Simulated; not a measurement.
# Electron bands of MgSe

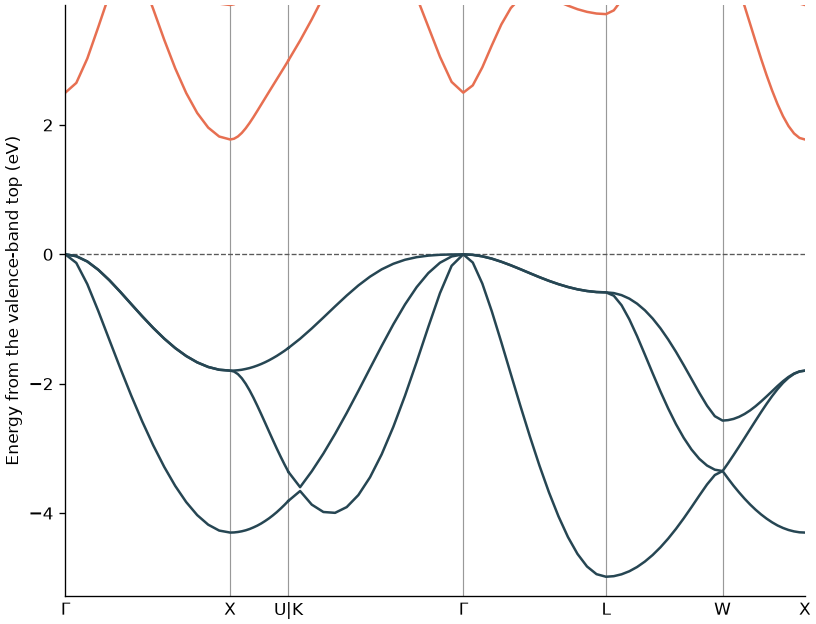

MgSe in the cubic space group Fm3̄m, a = 5.451 Å. The plot shows bands calculated with the PBEsol functional (a plane-wave cutoff of 420 eV and 10 × 10 × 10 k-points). Zero is the top of the valence band.

Along this path the valence-band top lies at Γ and the conduction-band bottom at X. The gap between them is 1.77 eV and indirect; the smallest vertical gap is 2.50 eV, at Γ. The top valence bands (3 of them) reach down to −5.0 eV. Gaps from PBEsol tend to fall short of measured ones, often by a third or more. The run leaves out spin–orbit coupling, which splits some of these bands by up to a few tenths of an eV.

| point | highest filled (eV) | lowest empty (eV) | difference (eV) |
| --- | --- | --- | --- |
| Γ | 0.00 | 2.50 | 2.50 |
| X | −1.80 | 1.77 | 3.57 |
| U | −1.45 | 3.00 | 4.45 |
| K | −1.45 | 3.00 | 4.45 |
| L | −0.59 | 3.71 | 4.30 |
| W | −2.57 | 4.53 | 7.10 |

Some of these levels lie outside the frame of the plot.

Measured cost: 4.6 s on 2 threads of Arm Neoverse V1, shared host (SCF, bands and DOS, PBEsol, MgSe, 2 atoms, k-mesh 10×10×10, cutoff 420 eV, dense mesh 16×16×16).
